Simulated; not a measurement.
# The vacancy V_O (site 2) in K2MoO4 (C2/m) at charge +1

Wanted: the geometry of V_O (site 2) at charge +1 in K2MoO4 (C2/m), and the states that it brings. We take a cell of 56 host atoms with 1 O taken out.

Main program and level: unnamed code; plane-wave PAW DFT, PBEsol; relaxation and single points of a defect supercell at fixed charge in a uniform background.

### Step 1. The structure

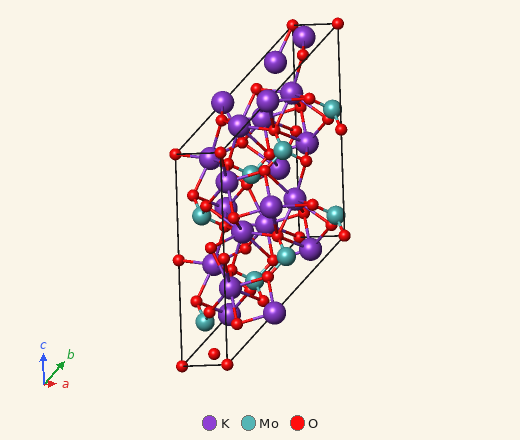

Start, viewed slightly off an axis; potassium purple, molybdenum teal, oxygen red. Bonds to atoms that aren't drawn are left out. Some periodic images of atoms are drawn too.

The cell holds 55 atoms: 16 K, 8 Mo and 31 O. Cell: a = 9.638 Å, b = 11.282 Å, c = 13.703 Å, α = 44.1°, β = 91.4°, γ = 81.4°. It derives from K2MoO4 (space group C2/m). Nearest the centre at fractional (0.637, 0.725, 0.363): Mo23 at 1.77 Å, K15 at 2.65 Å, K11 at 2.75 Å, O36 at 2.90 Å, O29 at 2.90 Å, O54 at 2.94 Å, K5 at 3.19 Å, K8 at 3.19 Å. The cell carries charge +1.

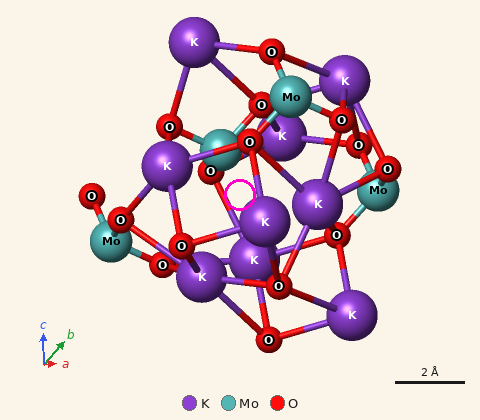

The atoms within 5 Å of the centre. A ring marks the centre wherever it is empty.

Screening for the image-charge correction: ε∞ = (2.71, 2.75, 2.72), ε0 = principal values (5.40, 6.49, 13.84), from a response run on this crystal (DFPT, PBEsol) at that run's own cell.

The cell's shortest repeat is 9.6 Å.

The run is spin-polarised, with the moment locked to 1 μB.

### Step 2. Geometry, PBEsol

Random displacements of about 0.05 Å break the site symmetry at the start, so that the relaxation can reach a distorted minimum if there is one. Forces are taken at one point at (¼, ¼, ¼). The cell holds 1 electron fewer than the neutral one, with a uniform background that keeps it neutral on the whole. The electron count is odd, so at least one spin is unpaired; this run locks the moment at 1 μB.

File qp1_M1.relax/input.yaml:

```yaml
crystal:
  lattice:
    - [-3.24276049, 6.0559037, 6.76040207]
    - [9.04886798, 0.0, 6.73828767]
    - [12.29162847, 6.0559037, -0.0221144]
  atoms:
    - { symbol: K, position: [0.13761593, 0.62723073, 0.36238407] }
    - { symbol: K, position: [0.13761593, 0.62723073, 0.86238407] }
    - { symbol: K, position: [0.63761593, 0.12723073, 0.36238407] }
    - { symbol: K, position: [0.63761593, 0.12723073, 0.86238407] }
    - { symbol: K, position: [0.36238407, 0.87276927, 0.13761593] }
    - { symbol: K, position: [0.36238407, 0.87276927, 0.63761593] }
    - { symbol: K, position: [0.86238407, 0.37276927, 0.13761593] }
    - { symbol: K, position: [0.86238407, 0.37276927, 0.63761593] }
    - { symbol: K, position: [0.20372179, 0.04731594, 0.29627821] }
    - { symbol: K, position: [0.20372179, 0.04731594, 0.79627821] }
    - { symbol: K, position: [0.70372179, 0.54731594, 0.29627821] }
    - { symbol: K, position: [0.70372179, 0.54731594, 0.79627821] }
    - { symbol: K, position: [0.29627821, 0.45268406, 0.20372179] }
    - { symbol: K, position: [0.29627821, 0.45268406, 0.70372179] }
    - { symbol: K, position: [0.79627821, 0.95268406, 0.20372179] }
    - { symbol: K, position: [0.79627821, 0.95268406, 0.70372179] }
    - { symbol: Mo, position: [0.47504714, 0.29941831, 0.02495286] }
    - { symbol: Mo, position: [0.47504714, 0.29941831, 0.52495286] }
    - { symbol: Mo, position: [0.97504714, 0.79941831, 0.02495286] }
    - { symbol: Mo, position: [0.97504714, 0.79941831, 0.52495286] }
    - { symbol: Mo, position: [0.02495286, 0.20058169, 0.47504714] }
    - { symbol: Mo, position: [0.02495286, 0.20058169, 0.97504714] }
    - { symbol: Mo, position: [0.52495286, 0.70058169, 0.47504714] }
    - { symbol: Mo, position: [0.52495286, 0.70058169, 0.97504714] }
    - { symbol: O, position: [0.41436176, 0.51096924, 0.34694589] }
    - { symbol: O, position: [0.41436176, 0.51096924, 0.84694589] }
    - { symbol: O, position: [0.91436176, 0.01096924, 0.34694589] }
    - { symbol: O, position: [0.91436176, 0.01096924, 0.84694589] }
    - { symbol: O, position: [0.34694589, 0.72772311, 0.41436176] }
    - { symbol: O, position: [0.34694589, 0.72772311, 0.91436176] }
    - { symbol: O, position: [0.84694589, 0.22772311, 0.41436176] }
    - { symbol: O, position: [0.84694589, 0.22772311, 0.91436176] }
    - { symbol: O, position: [0.08563824, 0.98903076, 0.15305411] }
    - { symbol: O, position: [0.08563824, 0.98903076, 0.65305411] }
    - { symbol: O, position: [0.58563824, 0.48903076, 0.15305411] }
    - { symbol: O, position: [0.58563824, 0.48903076, 0.65305411] }
    - { symbol: O, position: [0.15305411, 0.77227689, 0.08563824] }
    - { symbol: O, position: [0.15305411, 0.77227689, 0.58563824] }
    - { symbol: O, position: [0.65305411, 0.27227689, 0.08563824] }
    - { symbol: O, position: [0.65305411, 0.27227689, 0.58563824] }
    - { symbol: O, position: [0.13656592, 0.22467252, 0.36343408] }
    - { symbol: O, position: [0.13656592, 0.22467252, 0.86343408] }
    - { symbol: O, position: [0.63656592, 0.72467252, 0.86343408] }
    - { symbol: O, position: [0.36343408, 0.27532748, 0.13656592] }
    - { symbol: O, position: [0.36343408, 0.27532748, 0.63656592] }
    - { symbol: O, position: [0.86343408, 0.77532748, 0.13656592] }
    - { symbol: O, position: [0.86343408, 0.77532748, 0.63656592] }
    - { symbol: O, position: [0.47534799, 0.14239928, 0.02465201] }
    - { symbol: O, position: [0.47534799, 0.14239928, 0.52465201] }
    - { symbol: O, position: [0.97534799, 0.64239928, 0.02465201] }
    - { symbol: O, position: [0.97534799, 0.64239928, 0.52465201] }
    - { symbol: O, position: [0.02465201, 0.35760072, 0.47534799] }
    - { symbol: O, position: [0.02465201, 0.35760072, 0.97534799] }
    - { symbol: O, position: [0.52465201, 0.85760072, 0.47534799] }
    - { symbol: O, position: [0.52465201, 0.85760072, 0.97534799] }
  host:
    repeats: [1, 1, 1]
    atoms:
      - { symbol: K, position: [0.13761593, 0.62723073, 0.36238407] }
      - { symbol: K, position: [0.13761593, 0.62723073, 0.86238407] }
      # ... 54 more atoms of the perfect host
total_charge: 1
basis:
  ecutwfc: 420
  xc_grid: 2
hamiltonian:
  xc: pbesol
kpoints:
  mp_grid: { grid: [1, 1, 1], shift: [0.25, 0.25, 0.25] }
magnetization:
  spin_polarized: true
  initial_magnetization: 1
  spin_locking: { lock_magnetization: hard }
scf:
  occupations: { method: fixed }
  max_iter: 60
output:
  forces: true
  charged_corrections:
    epsilon: [2.71, 2.75, 2.72]
    static_epsilon: [[6.43, 0.0, -0.24], [0.0, 13.84, 0.0], [-0.24, 0.0, 5.46]]
    defect_position: [0.636566, 0.724673, 0.363434]
relax:
  f_tol: 0.02
  max_steps: 80
  random_displacement: { amplitude: 0.05, seed: 2634 }
checkpoint:
  write: "../qp1_M1.relax.run"
  compress: false
  write_wavefunctions: true
  write_every: 100000
```

On the command line:

```sh
dft run input.yaml --threads 4 --pin off --max-ram 7536MiB --backend cpu --events-out ev --progress --plain --runs-dir out
```

Numbers of over 12 decimals in the logs are rounded to 6 here.

Log:

```text
[... repeated set-up lines and file paths are left out, and long positions are rounded to six places ...]
Engine: dft, aarch64-unknown-linux-gnu
Pseudopotentials: kind: paw
Pseudopotential: K, paw, valence charge 9, recommended cutoff 420 eV (normal), K.paw
Pseudopotential: Mo, paw, valence charge 14, recommended cutoff 420 eV (normal), Mo.paw
Pseudopotential: O, paw, valence charge 6, recommended cutoff 420 eV (normal), O.paw
Functional definition: PBEsol
  exchange = pbesol_x
  correlation = pbesol_c
Crystal: 55 atoms, lattice volume = 1005.578 Å³
Basis set: ecut = 420 eV, 19613 PW (Γ), exchange–correlation on 144×160×192 points (8 copies of the dense FFT grid, shifted against one another)
Bands: 276, of which v1, the nominal top of the filled ones, is band 221 counted from 1 (220 counted from 0)
Symmetry: 1 space group operations
k-points: 1
Non-local potential: K, projectors of the file, l = 0: 3, l = 1: 2, l = 2: 2
Non-local potential: Mo, projectors of the file, l = 0: 3, l = 1: 2, l = 2: 2, l = 3: 1
Non-local potential: O, projectors of the file, l = 0: 2, l = 1: 2, l = 2: 1
PAW form: soft (Blöchl's): semilocal exchange-correlation on the pseudo side does not see the compensation charge
PAW frozen core: K, regenerated for the run's functional, and the local potential with it (the file was generated under x = pbe(κ = 0.804, μ = 0.219515), c = pbe(β = 0.066725))
PAW frozen core: Mo, regenerated for the run's functional, and the local potential with it (the file was generated under x = pbe(κ = 0.804, μ = 0.219515), c = pbe(β = 0.066725))
PAW frozen core: O, regenerated for the run's functional, and the local potential with it (the file was generated under x = pbe(κ = 0.804, μ = 0.219515), c = pbe(β = 0.066725))
PAW one-centre angular grid: K, 110 points (default); XC on 64 Gauss nodes
PAW one-centre angular grid: Mo, 590 points (default); XC on 64 Gauss nodes
PAW one-centre angular grid: O, 110 points (default); XC on 64 Gauss nodes
Initial density: superposition of atomic densities (chi_scale 0.1, normalization cell, long waves kept (reshape's long-wave potential 0.28 eV rms))
Starting moments: Σ|m| = 1 μB on 55 of 55 sites
Initial wavefunctions: pseudopotential atomic-orbital guess
Functional: x = pbesol(κ = 0.804, μ = 0.123457), c = pbesol(β = 0.046)
SCF iter   1: F=—  HF=-80919.873791 eV  |F-HF|=—  |Δ(HF+E_count)|=         —  Δρ=4.99e-2 (↑4.90e-2 ↓4.99e-2)  dr2=2.17e2  dr2_m=6.07e-2  M=1.000 μB ∫|m|=1.058 μB  β_m=0.30  ethr=3.10e-3  ⟨swp⟩=6.0  Hψ=1622  notcnv=0  defer=106
preconditioner: auto → Resta (q_TF=auto, 2.378 Å⁻¹)  ε∞=3.3  [insulator: Δε(μ)=1.968 eV  Ē_g=14.265 eV  n_scr=232 (ndim 8)  ℏωp=21.7 eV  f_vac=0.002  ε∞_Penn≈3.3]
spin=Collinear: Resta preconditioning applied to the charge; magnetization (m = ρ↑ − ρ↓) channel mixes plain (no charge-response kernel on spin).
SCF iter   2: F=—  HF=-80875.535660 eV  |F-HF|=—  |Δ(HF+E_count)|=    4.43e1  Δρ=2.51e-2 (↑2.47e-2 ↓2.51e-2)  dr2=4.45e1  dr2_m=7.77e-2  M=1.000 μB ∫|m|=1.070 μB  β_m=0.39  ethr=3.10e-3  ⟨swp⟩=4.0  Hψ=1052  notcnv=0  defer=104
SCF iter   3: F=—  HF=-80863.510120 eV  |F-HF|=—  |Δ(HF+E_count)|=    1.20e1  Δρ=1.10e-2 (↑1.08e-2 ↓1.10e-2)  dr2=6.42e0  dr2_m=4.43e-2  M=1.000 μB ∫|m|=1.071 μB  β_m=0.48  ethr=3.10e-3  ⟨swp⟩=3.0  Hψ=917  notcnv=0  defer=105
SCF iter   4: F=—  HF=-80861.939499 eV  |F-HF|=—  |Δ(HF+E_count)|=    1.57e0  Δρ=6.98e-3 (↑6.98e-3 ↓6.44e-3)  dr2=2.41e0  dr2_m=9.48e-3  M=1.000 μB ∫|m|=1.067 μB  β_m=0.50  ethr=1.46e-3  ⟨swp⟩=2.5  Hψ=844  notcnv=0  defer=106
SCF iter   5: F=—  HF=-80861.664748 eV  |F-HF|=—  |Δ(HF+E_count)|=   2.75e-1  Δρ=4.41e-3 (↑3.88e-3 ↓4.41e-3)  dr2=9.12e-1  dr2_m=2.81e-3  M=1.000 μB ∫|m|=1.075 μB  β_m=0.51  ethr=5.45e-4  ⟨swp⟩=3.0  Hψ=1046  notcnv=0  defer=107
SCF iter   6: F=—  HF=-80861.590109 eV  |F-HF|=—  |Δ(HF+E_count)|=   7.46e-2  Δρ=1.34e-3 (↑1.26e-3 ↓1.34e-3)  dr2=8.19e-2  dr2_m=4.73e-4  M=1.000 μB ∫|m|=1.085 μB  β_m=0.64  ethr=2.07e-4  ⟨swp⟩=2.5  Hψ=874  notcnv=0  defer=106
SCF iter   7: F=—  HF=-80861.619542 eV  |F-HF|=—  |Δ(HF+E_count)|=   2.94e-2  Δρ=1.04e-3 (↑1.03e-3 ↓1.04e-3)  dr2=4.93e-2  dr2_m=8.86e-5  M=1.000 μB ∫|m|=1.094 μB  β_m=0.52  ethr=1.86e-5  ⟨swp⟩=3.0  Hψ=871  notcnv=0  defer=107
SCF iter   8: F=—  HF=-80861.617880 eV  |F-HF|=—  |Δ(HF+E_count)|=   1.66e-3  Δρ=2.69e-4 (↑2.61e-4 ↓2.69e-4)  dr2=2.71e-3  dr2_m=3.34e-5  M=1.000 μB ∫|m|=1.098 μB  β_m=0.68  ethr=1.12e-5  ⟨swp⟩=3.0  Hψ=803  notcnv=0  defer=107
SCF iter   9: F=—  HF=-80861.621421 eV  |F-HF|=—  |Δ(HF+E_count)|=   3.54e-3  Δρ=2.74e-4 (↑2.74e-4 ↓2.62e-4)  dr2=3.31e-3  dr2_m=6.72e-6  M=1.000 μB ∫|m|=1.101 μB  β_m=0.68  ethr=6.14e-7  ⟨swp⟩=2.0  Hψ=901  notcnv=0  defer=107
SCF iter  10: F=—  HF=-80861.621378 eV  |F-HF|=—  |Δ(HF+E_count)|=   4.27e-5  Δρ=1.62e-4 (↑1.62e-4 ↓1.52e-4)  dr2=1.07e-3  dr2_m=2.17e-6  M=1.000 μB ∫|m|=1.101 μB  β_m=0.55  ethr=6.14e-7  ⟨swp⟩=2.0  Hψ=801  notcnv=0  defer=107
SCF iter  11: F=—  HF=-80861.621324 eV  |F-HF|=—  |Δ(HF+E_count)|=   5.42e-5  Δρ=2.99e-5 (↑2.99e-5 ↓2.89e-5)  dr2=3.32e-5  dr2_m=4.65e-7  M=1.000 μB ∫|m|=1.102 μB  β_m=0.72  ethr=2.43e-7  ⟨swp⟩=2.0  Hψ=790  notcnv=0  defer=107
[...]
relax step   2: F+E_penalty+E_count = -80863.48487608 eV  Δ(F+E_penalty+E_count) = -1.864e0 eV  max|allowed force component| = 1.276e0 eV/Å  Δτ_max = 0.1950 Å  (9 SCF iters, dr2 threshold 1.00e-4 eV, accepted)
relax step   3: F+E_penalty+E_count = -80863.65183873 eV  Δ(F+E_penalty+E_count) = -1.670e-1 eV  max|allowed force component| = 5.433e-1 eV/Å  Δτ_max = 0.2000 Å  (8 SCF iters, dr2 threshold 1.00e-4 eV, accepted)
relax step   4: F+E_penalty+E_count = -80863.69319551 eV  Δ(F+E_penalty+E_count) = -4.136e-2 eV  max|allowed force component| = 7.671e-2 eV/Å  Δτ_max = 0.1272 Å  (8 SCF iters, dr2 threshold 2.29e-5 eV, accepted)
relax step   5: F+E_penalty+E_count = -80863.69519671 eV  Δ(F+E_penalty+E_count) = -2.001e-3 eV  max|allowed force component| = 7.733e-2 eV/Å  Δτ_max = 0.0574 Å  (10 SCF iters, accepted)
[...]
relax step   6: F+E_penalty+E_count = -80863.70093171 eV  Δ(F+E_penalty+E_count) = -5.735e-3 eV  max|allowed force component| = 9.761e-3 eV/Å  Δτ_max = 0.0376 Å  (9 SCF iters, accepted)
NSCF: frozen V_eff on 1 k-points
the band table was solved once a step of the walk had ended and its energy, with any forces and stress, was formed, with the checks that follow a solve (2362 applications of the Hamiltonian). They found nothing against the state; [...]
SCF converged after 9 iterations
Stability checked in part: among states of this total moment the steps that led to this state did not find it unstable. No probe was made; neither looks for a lower state of another moment (fixed_total_moment; see scf.lower_state_search)
Magnetization: 1.0000 μB (221.0000 up, 220.0000 down)
Absolute magnetization: 1.1076 μB (∫|ρ↑−ρ↓|, with the PAW one-centre terms)
Spin contamination: 0.0040 ħ² per cell (⟨S²⟩ above its minimum at these occupations)
Per-site moments (μB) at R_I (Å): [(5.17583231758373e-5, 1.096423), (1.0900142102427848e-5, 1.092356), (0.000256876, 1.114996), [... 52 left out ...]
Free energy (F): -80863.700932 eV
Harris-Foulkes:  -80863.700932 eV  (|F-HF|=7.93e-9)
Internal energy: -80863.700932 eV  (E = F + TS)
E sigma→0 (E₀):  -80863.700932 eV
Fermi energy:    4.477104 (↑ 4.477104, ↓ 3.404272) eV
--- Per-component energies (eV) ---
  E_band       = -4253.732344
  E_kinetic    = 12958.562336
  E_local      = -36353.584741  (includes V_loc(G=0)·N_el)
  E_nonlocal   = 2855.641116
  E_hartree    = 13158.610390
  E_xc         = -5830.609996
  E_vxc        = -7312.156683  (∫ρ·V_xc dr)
  E_paw        = -42046.225405  (= ΣΔE_a)
  E_vpaw       = -2719.492662  (= ΣTr[D̂ρ^β])
  E_aug_tail   = 0.075925  (compensation charges beyond the density's cutoff)
  E_ewald      = -25610.665040
  E_core_change = 4.494482  (= ΣΔE_core)
  E_smearing   = -0.000000  (= −TS)
  E_closure    = 0.000000  (closes the sum)
  E_deformation_potential = 12.972545  (in the stress; not in F)
  Σ components = -80863.700932   (vs F -80863.700932, Δ=0.00e0)
--- Forces (eV/Å), atoms counted from 1 ---
  atom   1  K     -0.00252649    -0.00157191     0.00142417
  atom   2  K     -0.00043503    -0.00308793     0.00589325
  [... 2 atoms left out ...]
  atom   5  K      0.00035101    -0.00132521    -0.00184381
  [... 2 atoms left out ...]
  atom   8  K      0.00169597     0.00151737    -0.00419570
  [... 2 atoms left out ...]
  atom  11  K      0.00255165    -0.00022729    -0.00244803
  [... 3 atoms left out ...]
  atom  15  K     -0.00078742     0.00031701    -0.00450241
  [... 7 atoms left out ...]
  atom  23  Mo     0.00907018     0.00121887     0.00696339
  [... 5 atoms left out ...]
  atom  29  O     -0.00446808    -0.00288689    -0.00263159
  [... 6 atoms left out ...]
  atom  36  O     -0.00457590     0.00192770    -0.00145161
  [... 11 atoms left out ...]
  atom  48  O      0.00150572     0.00202268     0.00079464
  [... 2 atoms left out ...]
  atom  51  O      0.00301919    -0.00029366    -0.00067733
  [... 2 atoms left out ...]
  atom  54  O     -0.00976028    -0.00128392     0.00275375
  [... 1 atom left out ...]
  max |Σ_I F_I| component: 6.61e-5 eV/Å
--- Charged-cell corrections in eV (Makov–Payne, q = +1.000 e, ε = [[6.430, 0.000, -0.240], [0.000, 13.840, 0.000], [-0.240, 0.000, 5.460]]) ---
  F (periodic)     = -80863.700932  (uncorrected; the corrections below are reported, never added to it)
  E_corr1          = +0.250368  (monopole, q²α_M/2ε̄L, of the cell on which ε is isotropic)
  F Makov-Payne    = -80863.450564  (F + E_corr1; no measured alignment; for a localised charge, not one spread in a band: unchecked)
  no potential alignment in this run, which stands beside a crystal: run the host's input off dft write-host-input, and read the two finished runs by dft place-levels (neither reads a slab, a wire or a sheet, whose cell leaves a vacuum)
--- Band table (eV) ---
  k-point 0 ↑: bands = ["-57.4121", "-56.6712", "-56.5982", "-56.5967", [... 268 left out ...] "11.7282", "11.8052", "11.9166", "11.9469"]
  k-point 0 ↓: bands = ["-57.0773", "-56.6712", "-56.5982", "-56.5962", [... 268 left out ...] "11.7853", "11.8337", "11.9302", "11.9596"]
--- Relaxed structure (6 steps of the walk, 6 accepted, 0 SCFs on fresh bases) ---
  F+E_penalty+E_count = -80863.70093171 eV   max|allowed force component| = 9.761e-3 eV/Å
  atoms:
    - { symbol: K, position: [0.134182, 0.626027, 0.360688] }
    - { symbol: K, position: [0.137116, 0.623003, 0.862096] }
    [... 2 atoms left out ...]
    - { symbol: K, position: [0.350044, 0.882053, 0.120105] }
    [... 2 atoms left out ...]
    - { symbol: K, position: [0.880343, 0.351635, 0.650344] }
    [... 2 atoms left out ...]
    - { symbol: K, position: [0.706968, 0.539091, 0.293436] }
    [... 3 atoms left out ...]
    - { symbol: K, position: [0.801607, 0.960817, 0.197586] }
    [... 7 atoms left out ...]
    - { symbol: Mo, position: [0.525787, 0.713953, 0.476159] }
    [... 5 atoms left out ...]
    - { symbol: O, position: [0.359996, 0.738604, 0.403512] }
    [... 6 atoms left out ...]
    - { symbol: O, position: [0.597202, 0.501041, 0.643304] }
    [... 11 atoms left out ...]
    - { symbol: O, position: [0.495622, 0.106912, 0.057875] }
    [... 2 atoms left out ...]
    - { symbol: O, position: [0.939486, 0.661540, 0.503058] }
    [... 2 atoms left out ...]
    - { symbol: O, position: [0.519564, 0.865496, 0.479734] }
    [... 1 atom left out ...]
```

The job ended after 3 min (4 threads of Arm Neoverse V1, shared host; peak memory 3.1 GiB; 12 min of CPU time).

The steps of the relaxation:

```csv
step,energy less that of the first step (eV),largest force component (eV/Å)
1,0.0000,4.5868
2,-1.8635,1.2763
3,-2.0305,0.5433
4,-2.0718,0.0767
5,-2.0738,0.0773
6,-2.0796,0.0098
```

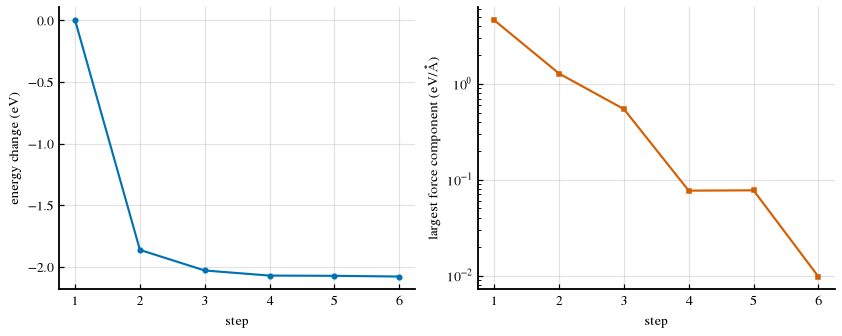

Energy and largest force along the relaxation.

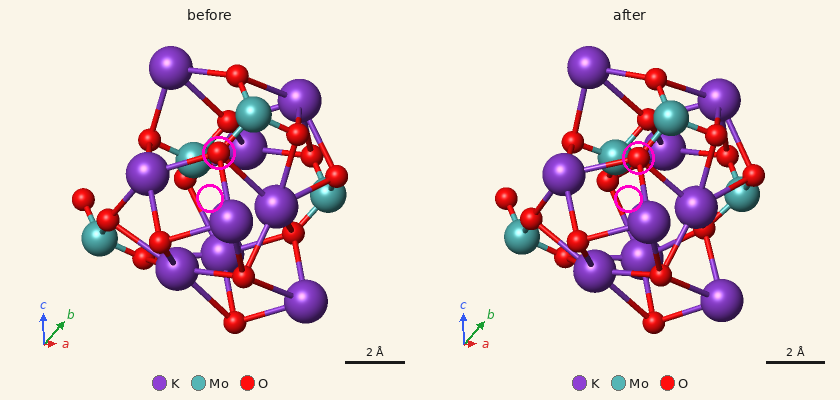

Before and after: the atoms that start within 5 Å of the centre. O51, which moves most, is ringed if it is among them. A ring with no atom in it marks the empty centre.

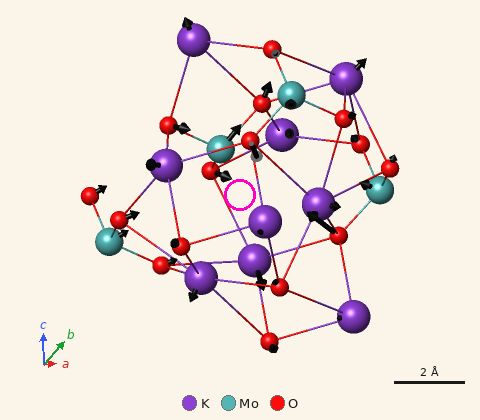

Displacements in the relaxation from the typed sites near the centre, exaggerated, the mean shift taken out; the longest in the cell stands for 0.36 Å. A ring marks the centre wherever it is empty.

The atoms that moved most (Å, from the sites as typed, ahead of the random displacement, the mean shift of all atoms taken out):

```
atom      dx      dy      dz  length
 O51   0.029  -0.347  -0.107   0.364
 O48   0.027   0.325  -0.097   0.340
 O38  -0.149  -0.067  -0.144   0.218
  K8  -0.088   0.187  -0.016   0.207
  K5  -0.086  -0.180  -0.015   0.200
 O26  -0.132   0.060  -0.135   0.199
 O29  -0.072   0.014   0.167   0.183
Mo23   0.137   0.013   0.101   0.171
```

The largest force component ends at 0.0098 eV/Å, within the tolerance of 0.02 eV/Å. The energy fell by 2.08 eV, counted from the randomly displaced start.

The atoms nearest to the centre after the run:

```csv
atom,distance (Å)
Mo23,1.842
O29,2.739
K15,2.746
O36,2.770
K11,2.874
O54,3.087
O51,3.135
O48,3.161
```

[end of part 1 of 2]

[Logs are printed without paths, hosts, clocks, repeated set-up lines and the standing remarks that a program may print on its own settings, such as how far it seeks lower states.]

[Hosts, paths, dates, database ids (printed as entryN), source tags and the programs' standing remarks are cut or masked in the printed files.]

[A defect's name tells the site on which it was built; relaxed atoms can leave that site.]

[For some hosts the program warned that the k-mesh of the response run may be too coarse for force constants and the static dielectric constant; such warnings are not shown here.]
